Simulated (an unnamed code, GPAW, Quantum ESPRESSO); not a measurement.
# Bands by layer and vacuum level of monolayer Al2O3, part 9 of 9

Aim: the bands that angle-resolved photoemission would see on monolayer Al2O3, and the vacuum level.

unnamed code, Quantum ESPRESSO 7.5 and GPAW 26.7.0; DFT, LDA, plane-wave PAW, default files, scalar-relativistic (the session's first sound run).

So far. Step 4 (Layer-resolved bands, DOS and potential): The largest force component on a free atom is 0.078 eV/Å. The relaxation held a dispersion term that this run leaves out, so the two needn't agree; the term doesn't enter the levels.

## (11) GPAW with atomic orbitals

This step: DFT, LDA, PAW datasets of GPAW, numerical atomic orbitals (LCAO), scalar-relativistic (GPAW 26.7.0).

An atomic-orbital basis pays off in large cells; this run shows what it costs in accuracy.

run.py reads:

```python
import json
import numpy as np
from ase import Atoms
from ase.parallel import paropen
from gpaw import GPAW, PW, FermiDirac, Mixer, MixerDif, setup_paths

atoms = Atoms(['O', 'Al', 'O', 'Al', 'O'],
              cell=[[2.884325, 0.0, 0.0], [-1.442162, 2.497899, 0.0], [0.0, 0.0, 19.151437]],
              scaled_positions=[[0.333333, 0.666667, 0.60497], [0.0, -0.0, 0.571327], [0.666667, 0.333333, 0.5], [0.0, -0.0, 0.428673], [0.333333, 0.666667, 0.39503]],
              pbc=(True, True, True))
params = dict(mode='lcao',
              xc='LDA',
              kpts={'size': (12, 12, 1), 'gamma': True},
              occupations=FermiDirac(0.02),
              nbands=-8,
              maxiter=200,
              txt='gs.txt',
              basis='dzp',
              h=0.2,
              mixer=Mixer(0.05, 8, 80))
atoms.calc = calc = GPAW(**params)
atoms.get_potential_energy()
ef = calc.get_fermi_level()
nk, ns = len(calc.get_ibz_k_points()), calc.get_number_of_spins()
out = dict(free=atoms.get_potential_energy(force_consistent=True), ef=ef, nel=calc.get_number_of_electrons(), cell=atoms.cell[:], frac=atoms.get_scaled_positions(wrap=False),
           eig=[[calc.get_eigenvalues(k, s) for k in range(nk)] for s in range(ns)], forces=atoms.get_forces(apply_constraint=False))
out['v'] = calc.get_electrostatic_potential().mean(axis=(0, 1))
out['site_potential'] = calc.get_atomic_electrostatic_potentials()
dos = calc.dos(shift_fermi_level=False)
e = ef + np.arange(-30, 12, 0.05)
out['e'], out['dos'] = e - ef, dos.raw_dos(e, width=0.12)
kpts = [[0.333333, 0.333333, 0.0], [0.316667, 0.316667, 0.0], [0.3, 0.3, 0.0], [0.283333, 0.283333, 0.0], ..., [0.35, 0.3, 0.0]]  # list cut here
bands = calc.fixed_density(kpts=kpts, symmetry='off', txt='bands.txt')
out['band_e'] = [[bands.get_eigenvalues(k, s) for k in range(len(kpts))] for s in range(ns)]
bands.write('bands.gpw', mode='all')
with paropen('out.json', 'w') as f:
    json.dump(out, f, default=lambda a: a.tolist())
```

The run is started by

```
> OMP_NUM_THREADS=1 mpirun -n 4 gpaw python run.py > run.log
```

Numbers of over 12 decimals in the logs are rounded to 6 here.

The program printed:

```text
__  _  _
 | _ |_)|_||  |
 |__||  | ||/\| - 26.7.0

units:  Angstrom and eV
cores:  4
OpenMP: True

Versions:

Paths:

Git-hashes:

OMP_NUM_THREADS: 1

Environment variables:
  GPAW_CPUPY:          False
  GPAW_DEBUG:          False
  GPAW_MPI_BACKEND:    cgpaw
  GPAW_MPI_OPTIONS:    None
  GPAW_NO_C_EXTENSION: False
  GPAW_NO_GPU_MPI:     False
  GPAW_TRACE:          False
  GPAW_USE_GPUS:       False

Input parameters:
  mode=LCAO(),
  basis={'default': 'dzp'},
  h=0.2,
  kpts=MonkhorstPack(size=(12, 12, 1), gamma=True),
  maxiter=200,
  mixer=Pulay(name='pulay', nmaxold=8, beta=0.05, weight=80, sigma=0.015, g_ss=None),
  nbands=-8,
  occupations=Occupations(name='fermi-dirac', width=0.02, fixmagmom=False),
  xc=XC(name='LDA')

        O
       Al

           O

       Al

Atoms  # Å, Bohr magnetons
|   | symbol |         x |        y |         z |    initial magnetic moments |
|---|--------|-----------|----------|-----------|-----------------------------|
| 0 |      O | -0.000001 | 1.665267 | 11.586045 | ( 0.0000,  0.0000,  0.0000) |
| 1 |     Al |  0.000000 | 0.000000 | 10.941733 | ( 0.0000,  0.0000,  0.0000) |
| 2 |      O |  1.442164 | 0.832632 |  9.575719 | ( 0.0000,  0.0000,  0.0000) |
| 3 |     Al |  0.000000 | 0.000000 |  8.209704 | ( 0.0000,  0.0000,  0.0000) |
| 4 |      O | -0.000001 | 1.665267 |  7.565392 | ( 0.0000,  0.0000,  0.0000) |

Unit cell  # Å
| periodic |         x |        y |         z |   lengths |     angles |
|----------|-----------|----------|-----------|-----------|------------|
|      yes |  2.884325 | 0.000000 |  0.000000 |  2.884325 |  90.000000 |
|      yes | -1.442162 | 2.497899 |  0.000000 |  2.884325 |  90.000000 |
|      yes |  0.000000 | 0.000000 | 19.151437 | 19.151437 | 119.999989 |

Number of symmetries: 2
Symmetry operations  # r_c * U_cc + t_c -> r_c
|   | kind |            matrix            |
|---|------|------------------------------|
| 0 |  E   |  1, 0, 0,  0, 1, 0,  0, 0, 1 |
| 1 |  σ   |  1, 0, 0,  0, 1, 0,  0, 0,-1 |

BZ-sampling:
  Number of BZ points: 144
  Number of IBZ points: 74

  Monkhorst-Pack size: [12, 12, 1]
  Monkhorst-Pack shift: [0.041667, 0.041667, 0.0]

K-points  # in reciprocal-cell coordinates
|     |                                coordinates |     weight |
|-----|--------------------------------------------|------------|
|   0 | ( -0.00000000,  -0.00000000,   0.00000000) | 0.00694444 |
|   1 | ( -0.00000000,   0.08333333,   0.00000000) | 0.01388889 |
|   2 | ( -0.00000000,   0.16666667,   0.00000000) | 0.01388889 |
|   3 | ( -0.00000000,   0.25000000,   0.00000000) | 0.01388889 |
|   4 | ( -0.00000000,   0.33333333,   0.00000000) | 0.01388889 |
|   5 | ( -0.00000000,   0.41666667,   0.00000000) | 0.01388889 |
|   6 | ( -0.00000000,   0.50000000,   0.00000000) | 0.00694444 |
|   7 | (  0.08333333,  -0.41666667,   0.00000000) | 0.01388889 |
|   8 | (  0.08333333,  -0.33333333,   0.00000000) | 0.01388889 |
|   9 | (  0.08333333,  -0.25000000,   0.00000000) | 0.01388889 |
| ... |                                            |            |
[...]
basis functions: 65
Spin-components: 1 (collinear spins)
Bands:           20
Projectors:      25
Spin-degeneracy: 2
Datatype:        <class 'complex'>

  Storage: CPU
  Wave functions: 1_539_200 bytes (384_800 per core)

Parallelization:
  kpt:    4
  domain: 1
  band:   1

Density:
  Valence electrons: 24.0
  Components: 1
  Grid points: [12 12 96]
  Charge: 0.0  # |e|

Potential:
  Grid points: [12 12 96]

species:
  O:
    name:    Oxygen
    Z:       8.0
    valence: 6
    core:    2
    charge:  0.0  # [|e|]
    file:    O.LDA.gz
    compensation charges:
      type: gauss
      rc: 0.21  # [Å]
      lmax: 2
    cutoffs:
      filter: 1.17  # [Å]
      core: 0.83  # [Å]
    projectors
    | kind |    occ | energy [eV] | rcut [Å] |
    |------|--------|-------------|----------|
    |   2s |  2.000 |     -23.752 |    0.688 |
    |   2p |  4.000 |      -9.195 |    0.598 |
    |    s |        |       3.459 |    0.688 |
    |    p |        |      18.016 |    0.598 |
    |    d |        |       0.000 |    0.619 |

    LCAO basis set for O:
      Name: dzp
      File: O.dzp.basis.gz
      Number of radial functions: 5
      Number of spherical harmonics: 13
        l=0, rc=4.3438 Bohr: 2s-sz confined orbital
        l=1, rc=5.3906 Bohr: 2p-sz confined orbital
        l=0, rc=2.2969 Bohr: 2s-dz split-valence wave
        l=1, rc=2.8906 Bohr: 2p-dz split-valence wave
        l=2, rc=5.3906 Bohr: d-type Gaussian polarization
      Number of RI-basis functions 0

  Al:
    name:    Aluminium
    Z:       13.0
    valence: 3
    core:    10
    charge:  0.0  # [|e|]
    file:    Al.LDA.gz
    compensation charges:
      type: gauss
      rc: 0.34  # [Å]
      lmax: 2
    cutoffs:
      filter: 1.91  # [Å]
      core: 2.36  # [Å]
    projectors
    | kind |    occ | energy [eV] | rcut [Å] |
    |------|--------|-------------|----------|
    |   3s |  2.000 |      -7.830 |    1.085 |
    |   3p |  1.000 |      -2.783 |    1.085 |
    |    s |        |      19.382 |    1.085 |
    |    p |        |      24.428 |    1.085 |
    |    d |        |       0.000 |    1.085 |

    LCAO basis set for Al:
      Name: dzp
[...]
Spin-degeneracy: 2
Datatype:        <class 'complex'>

  Storage: CPU
  Wave functions: 1_539_200 bytes (384_800 per core)

Parallelization:
  kpt:    4
  domain: 1
  band:   1

Density:
  Valence electrons: 24.0
  Components: 1
  Grid points: [12 12 96]
  Charge: 0.0  # |e|

Potential:
  Grid points: [12 12 96]

species:
  O:
    name:    Oxygen
    Z:       8.0
    valence: 6
    core:    2
    charge:  0.0  # [|e|]
    file:    O.LDA.gz
    compensation charges:
      type: gauss
      rc: 0.21  # [Å]
      lmax: 2
    cutoffs:
      filter: 1.17  # [Å]
      core: 0.83  # [Å]
    projectors
    | kind |    occ | energy [eV] | rcut [Å] |
    |------|--------|-------------|----------|
    |   2s |  2.000 |     -23.752 |    0.688 |
    |   2p |  4.000 |      -9.195 |    0.598 |
    |    s |        |       3.459 |    0.688 |
    |    p |        |      18.016 |    0.598 |
    |    d |        |       0.000 |    0.619 |

    LCAO basis set for O:
      Name: dzp
      File: O.dzp.basis.gz
      Number of radial functions: 5
      Number of spherical harmonics: 13
        l=0, rc=4.3438 Bohr: 2s-sz confined orbital
        l=1, rc=5.3906 Bohr: 2p-sz confined orbital
        l=0, rc=2.2969 Bohr: 2s-dz split-valence wave
        l=1, rc=2.8906 Bohr: 2p-dz split-valence wave
        l=2, rc=5.3906 Bohr: d-type Gaussian polarization
      Number of RI-basis functions 0

  Al:
    name:    Aluminium
    Z:       13.0
    valence: 3
    core:    10
    charge:  0.0  # [|e|]
    file:    Al.LDA.gz
    compensation charges:
      type: gauss
      rc: 0.34  # [Å]
      lmax: 2
    cutoffs:
      filter: 1.91  # [Å]
      core: 2.36  # [Å]
    projectors
    | kind |    occ | energy [eV] | rcut [Å] |
    |------|--------|-------------|----------|
    |   3s |  2.000 |      -7.830 |    1.085 |
    |   3p |  1.000 |      -2.783 |    1.085 |
    |    s |        |      19.382 |    1.085 |
    |    p |        |      24.428 |    1.085 |
    |    d |        |       0.000 |    1.085 |

    LCAO basis set for Al:
      Name: dzp
      File: Al.dzp.basis.gz
      Number of radial functions: 5
      Number of spherical harmonics: 13
        l=0, rc=7.8750 Bohr: 3s-sz confined orbital
        l=1, rc=10.4219 Bohr: 3p-sz confined orbital
        l=0, rc=4.6094 Bohr: 3s-dz split-valence wave
        l=1, rc=6.2812 Bohr: 3p-dz split-valence wave
        l=2, rc=10.4219 Bohr: d-type Gaussian polarization
      Number of RI-basis functions 0

Reference energy: -19240.566820  # eV

eigensolver:
  <gpaw.new.lcao.eigensolver.LCAOEigensolver object at 0x536854f6a900>
density mixing:
  Pulay-Mixer
  Linear mixing parameters: 0.05
  Old densities: 8
  Fourier metric: weight=80, sigma=0.015

occupation numbers:
  Fermi-Dirac:
    width: 0.0200  # eV

FastPoissonSolver using
    Stencil: 8*3+1=25 point O(h^6) finite-difference Laplacian
    FFT axes: [np.int64(0), np.int64(1), np.int64(2)]
    FST axes: []

xc functional:
  name: None
interpolation: tri-quintic # 5. degree polynomial

convergence criteria:
- Maximum [total energy] change in last 3 cyles: 0.0005 eV / valence electron
- Maximum integral of absolute [dens]ity change: 0.0001 electrons / valence electron
- Maximum integral of absolute [eigenst]ate change: 4e-08 eV^2 / valence electron
maximum number of iterations: 200

SCF iterations
|iter     |      energy | eigst |  dens |
|---------|-------------|-------|-------|
|iter:   1|  -39.345250 |      c|       |
|iter:   2|  -38.854265 |      c| -0.83 |
|iter:   3|  -37.419646 |      c| -0.87 |
|iter:   4|  -37.460646 |      c| -1.29 |
|iter:   5|  -37.425713 |      c| -1.37 |
|iter:   6|  -37.373081 |      c| -1.65 |
|iter:   7|  -37.374201 |      c| -2.62 |
|iter:   8|  -37.372812c|      c| -2.54 |
|iter:   9|  -37.372784c|      c| -3.22 |
|iter:  10|  -37.372740c|      c| -3.28 |
|iter:  11|  -37.372740c|      c| -3.93 |
|iter:  12|  -37.372738c|      c| -4.53c|

Converged in 12 steps
Energy contributions relative to reference atoms: (reference = -19240.566820)

Energy contributions:
  Kinetic:          34.808014
  Coulomb:         -29.925857
  Zero:              1.938430
  External:          0.000000
  Xc:              -44.193326
  Entropy:          -0.000000
  Spinorbit:         0.000000
  ----------------------------
  Free energy:     -37.372738
  Extrapolated:    -37.372738

dipole moment: (-5.057073, -8.457388, -0.000000)  # |e|*Ang

Fermi level: -2.843
Eigenvalues  # (at kpt = [-0.000, -0.000, 0.000])
| band index |      eig [eV] | occ [0-2] |
|------------|---------------|-----------|
|          0 |       -22.952 |     2.000 |
|        ... |               |           |
|          4 |        -6.222 |     2.000 |
|          5 |        -5.824 |     2.000 |
|          6 |        -5.797 |     2.000 |
|          7 |        -5.543 |     2.000 |
|          8 |        -5.514 |     2.000 |
|          9 |        -4.818 |     2.000 |
|         10 |        -4.785 |     2.000 |
|         11 |        -4.359 |     2.000 |
|         12 |         0.759 |     0.000 |
|         13 |         3.355 |     0.000 |
|         14 |         3.570 |     0.000 |
|         15 |         6.855 |     0.000 |
|         16 |         7.012 |     0.000 |
|         17 |        10.126 |     0.000 |
|         18 |        10.525 |     0.000 |
|         19 |        10.527 |     0.000 |

Gap: 4.855 eV
Transition (v -> c):
  (s=0, k=52, n=11, [0.33, 0.33, 0.00]) -> (s=0, k=0, n=12, [-0.00, -0.00, 0.00])
Direct/indirect transitions are different
Direct gap: 5.118 eV
Transition at: (s=0, k=0, n=11, [-0.00, -0.00, 0.00])

Forces  # eV/Ang
|        x |        y |        z |
|----------|----------|----------|
| -0.00314 |  0.00179 |  0.52881 |  # O    0
| -0.00251 |  0.00147 | -0.41054 |  # Al   1
|  0.01257 | -0.00726 |  0.00000 |  # O    2
| -0.00251 |  0.00147 |  0.41054 |  # Al   3
| -0.00314 |  0.00179 | -0.52881 |  # O    4


Max RSS: 231.961  # MiB
```

Numbers from this step:

```yaml
free_energy: -37.37 eV
fermi_energy: -2.843 eV
gap_on_the_k_mesh: 4.855 eV
ionisation_potential_upper_face: 8.682 eV
upper_vacuum_level_less_the_lowest_empty_level_kohn_sham_affinity: 3.827 eV
ionisation_potential_lower_face: 8.682 eV
```

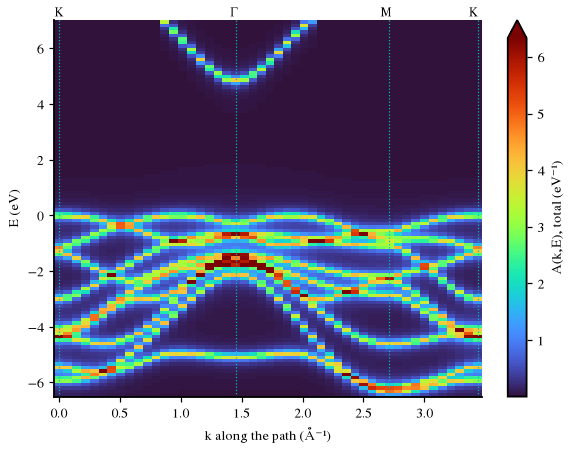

A(k,E), total over k along the path and E. Zero: valence-band maximum.

Peaks of A(k,E) at the labelled points: for each region the eleven nearest the zero at most, each over 6 % of that point's highest, and the highest may be left out; weight and spread sum the levels within three half widths or 0.3 eV, so near peaks share levels. Peaks of the spectral function, the first 40 of 64 rows:

| point | weight on | E (eV) | A (1/eV) | weight near the peak | rms spread of levels (eV) |
| --- | --- | --- | --- | --- | --- |
| K | total | -5.91 | 4.126 | 1 | 0 |
| K | total | -5.45 | 4.147 | 1 | 0 |
| K | total | -4.35 | 7.734 | 3 | 0.134 |
| K | total | -4.07 | 4.626 | 2 | 0.13 |
| K | total | -2.99 | 4.042 | 1 | 0 |
| K | total | -1.33 | 4.701 | 2 | 0.089 |
| K | total | -1.17 | 4.687 | 2 | 0.089 |
| K | total | -0.01 | 3.998 | 1 | 0 |
| K | top | -5.91 | 0.718 | 0.169 | 0 |
| K | top | -5.45 | 1.236 | 0.302 | 0 |
| K | top | -4.33 | 2.255 | 1.005 | 0.133 |
| K | top | -4.07 | 2.026 | 0.917 | 0.13 |
| K | top | -2.99 | 1.265 | 0.312 | 0 |
| K | top | -1.33 | 1.106 | 0.611 | 0.084 |
| K | top | -1.17 | 1.757 | 0.611 | 0.084 |
| K | top | -0.01 | 1.415 | 0.354 | 0 |
| K | middle | -5.91 | 1.942 | 0.481 | 0 |
| K | middle | -5.45 | 0.811 | 0.186 | 0 |
| K | middle | -4.37 | 2.654 | 0.69 | 0.056 |
| K | middle | -2.99 | 1.401 | 0.349 | 0 |
| K | middle | -1.33 | 1.763 | 0.465 | 0.041 |
| K | middle | -0.01 | 0.895 | 0.224 | 0 |
| Γ | total | -5.07 | 3.977 | 1 | 0 |
| Γ | total | -2.13 | 4.409 | 1 | 0 |
| Γ | total | -1.71 | 8.499 | 4 | 0.142 |
| Γ | total | -1.43 | 8.401 | 3 | 0.127 |
| Γ | total | -0.71 | 7.931 | 2 | 0.016 |
| Γ | total | -0.27 | 4.3 | 1 | 0 |
| Γ | total | 4.85 | 3.984 | 1 | 0 |
| Γ | top | -5.07 | 0.653 | 0.164 | 0 |
| Γ | top | -2.13 | 1.672 | 0.381 | 0 |
| Γ | top | -1.71 | 3.055 | 1.652 | 0.14 |
| Γ | top | -1.43 | 3.874 | 1.3 | 0.12 |
| Γ | top | -0.71 | 1.085 | 0.255 | 0.016 |
| Γ | top | -0.27 | 1.384 | 0.333 | 0 |
| Γ | top | 4.85 | 0.656 | 0.165 | 0 |
| Γ | middle | -5.07 | 1.385 | 0.349 | 0 |
| Γ | middle | -2.13 | 0.439 | 0.089 | 0 |
| Γ | middle | -1.71 | 1.793 | 0.461 | 0.036 |
| Γ | middle | -0.71 | 5.278 | 1.37 | 0.016 |

From the valence-band maximum. Table of planar mean, electrostatic potential by z:

| z (Å) | planar mean, electrostatic potential (eV) |
| --- | --- |
| 0 | 8.68 |
| 1 | 8.68 |
| 2 | 8.68 |
| 3 | 8.68 |
| 4 | 8.68 |
| 5 | 8.68 |
| 6 | 8.58 |
| 7 | 4.04 |
| 8 | -13.9 |
| 9 | -1.52 |
| 10 | -1.88 |
| 11 | -13.9 |
| 12 | 0.612 |
| 13 | 8.50 |
| 14 | 8.68 |
| 15 | 8.68 |
| 16 | 8.68 |
| 17 | 8.68 |
| 18 | 8.68 |
| 19 | 8.68 |

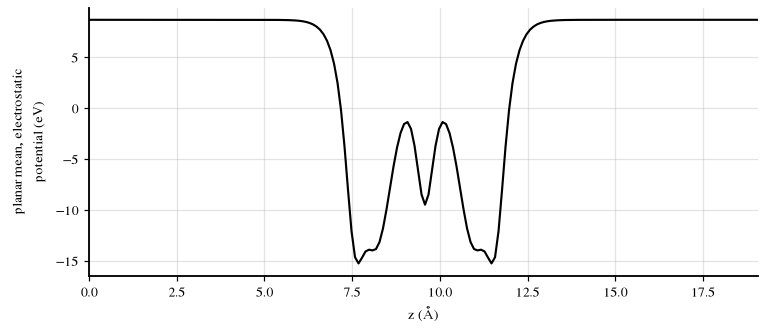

Planar mean, electrostatic potential against z.

The DOS has structure finer than the step of the table below, so its rows give means over 1 eV, whole bins alone (the curve runs from -20.1 to 7.9 eV). Peaks (eV: height): -16.6: 3.49, -16.2: 6.69, -4.4: 4.35, -2.9: 5.01, -2.1: 5.29, -0.8: 5.05, -0.1: 4.06.

DOS against E, zero at the valence-band maximum; means over each step:

| E (eV) | DOS (states/eV/cell) |
| --- | --- |
| -19 | 0.214 |
| -18 | 0.852 |
| -17 | 2.59 |
| -16 | 2.34 |
| -15 | 0 |
| -14 | 0 |
| -13 | 0 |
| -12 | 0 |
| -11 | 0 |
| -10 | 0 |
| -9 | 0 |
| -8 | 0 |
| -7 | 1.0e-3 |
| -6 | 2.07 |
| -5 | 1.72 |
| -4 | 2.03 |
| -3 | 3.17 |
| -2 | 3.65 |
| -1 | 3.35 |
| 0 | 2.01 |
| 1 | 0 |
| 2 | 0 |
| 3 | 0 |
| 4 | 0 |
| 5 | 0.0966 |
| 6 | 0.167 |
| 7 | 0.344 |

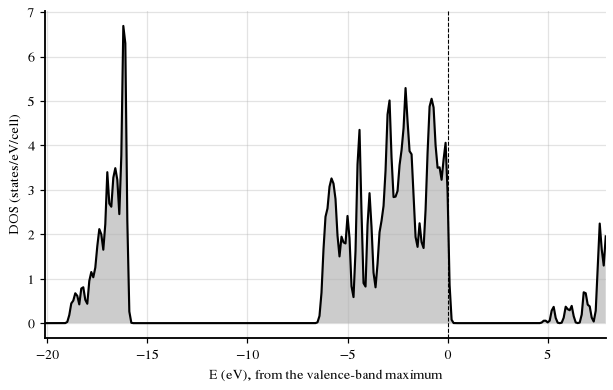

DOS, plotted against E.

Levels are drawn here with a half width of 0.08 eV, so heights of A(k,E) don't compare between steps with other widths.

## (12) The programs side by side

Same cell, functional and SCF mesh; potentials, basis and cutoffs are each program's own. Levels count from each run's own zero. The LCAO run uses a double-zeta polarised basis, which isn't converged: its levels can miss those of plane waves by tenths of an eV or more, filled ones included.

| quantity | unnamed code | QE | GPAW | GPAW LCAO |
| --- | --- | --- | --- | --- |
| ionisation potential, upper face (eV) | 8.55 | 8.55 | 8.54 | 8.68 |
| level at K (eV) | -2.90 | -2.92 | -2.92 | -2.99 |
| level at K (eV) | -1.29 | -1.27 | -1.31 | -1.33 |
| level at K (eV) | -1.15 | -1.15 | -1.17 | -1.16 |
| level at K (eV) | -0.01 | 0.00 | -0.01 | 0.00 |
| level at Γ (eV) | -1.70 | -1.66 | -1.70 | -1.70 |
| level at Γ (eV) | -1.41 | -1.38 | -1.41 | -1.42 |
| level at Γ (eV) | -0.68 | -0.68 | -0.67 | -0.69 |
| level at Γ (eV) | -0.28 | -0.28 | -0.28 | -0.26 |
| level at M (eV) | -2.12 | -2.13 | -2.15 | -2.22 |
| level at M (eV) | -1.10 | -1.08 | -1.12 | -1.10 |
| level at M (eV) | -0.85 | -0.84 | -0.86 | -0.86 |
| level at M (eV) | -0.59 | -0.59 | -0.61 | -0.58 |

## (13) What came out

```json
{
 "ionisation potential": "8.55 eV",
 "electron affinity (Kohn–Sham)": "3.67 eV"
}
```

**Reading.** The valence top of monolayer Al2O3 lies 8.55 eV below the vacuum and the lowest empty level 3.67 eV. The gap on the path is indirect, from a point between K and Γ to Γ. The scalar-relativistic gap is 0.12 eV wider than in the crystal as given, the usual direction, since the bands that disperse along the stacking narrow in few sheets; relaxation of the sheet may add to it. At 21.2 eV the valence spectrum has its highest listed peaks within 10.8 eV at 0.7 eV (O 2p), 2.0 eV (O 2p), 4.2 eV (O 2p) and 5.5 eV (O 2p). At 1486.7 eV the valence spectrum has its highest listed peaks within 13 eV at 0.7 eV (O 2p), 2.1 eV (O 2p) and 5.4 eV (mixed, Al 3s leading), and the deeper O 2s line at 16.3 eV is higher still. The shell named is the one with most of the intensity, cross sections included, not always the one with most states there. In the main run, from 1486.7 eV towards hard X-rays the O 2s share grows by 9 points, as its cross section falls more slowly with photon energy than those of the shells it gains on. With PBEsol, the ionisation potential moves from 8.55 to 8.25 eV. The plane-wave programs agree on the ionisation potential, upper face to 0.02 eV. Over the 12 levels in this table, those of QE differ from the unnamed code's by 0.014 eV on average and 0.040 eV at most, matching each to the nearest level within 0.3 eV. Over the 12 levels in this table, those of GPAW differ from the unnamed code's by 0.013 eV on average and 0.025 eV at most, matching each to the nearest level within 0.3 eV. Over the 12 levels in this table, those of GPAW LCAO differ from the unnamed code's by 0.025 eV on average and 0.097 eV at most, matching each to the nearest level within 0.3 eV. The structure comes from a computed Materials Project entry, not from a measurement. The in-plane lattice is the parent's, not this functional's own, and band edges are sensitive to such strain. The affinity uses the Kohn–Sham gap, which is too small, so the true affinity is lower and the true ionisation potential usually higher.

[Logs are printed without paths, hosts, clocks, repeated set-up lines and the standing remarks that a program may print on its own settings, such as how far it seeks lower states.]

[Hosts, paths, dates, database ids (printed as entryN), source tags and the programs' standing remarks are cut or masked in the printed files.]

[Maps of the electrostatic potential energy from the unnamed code leave out the sawtooth potential of an applied field or a dipole correction, so their vacuum need not be flat; work functions include it.]
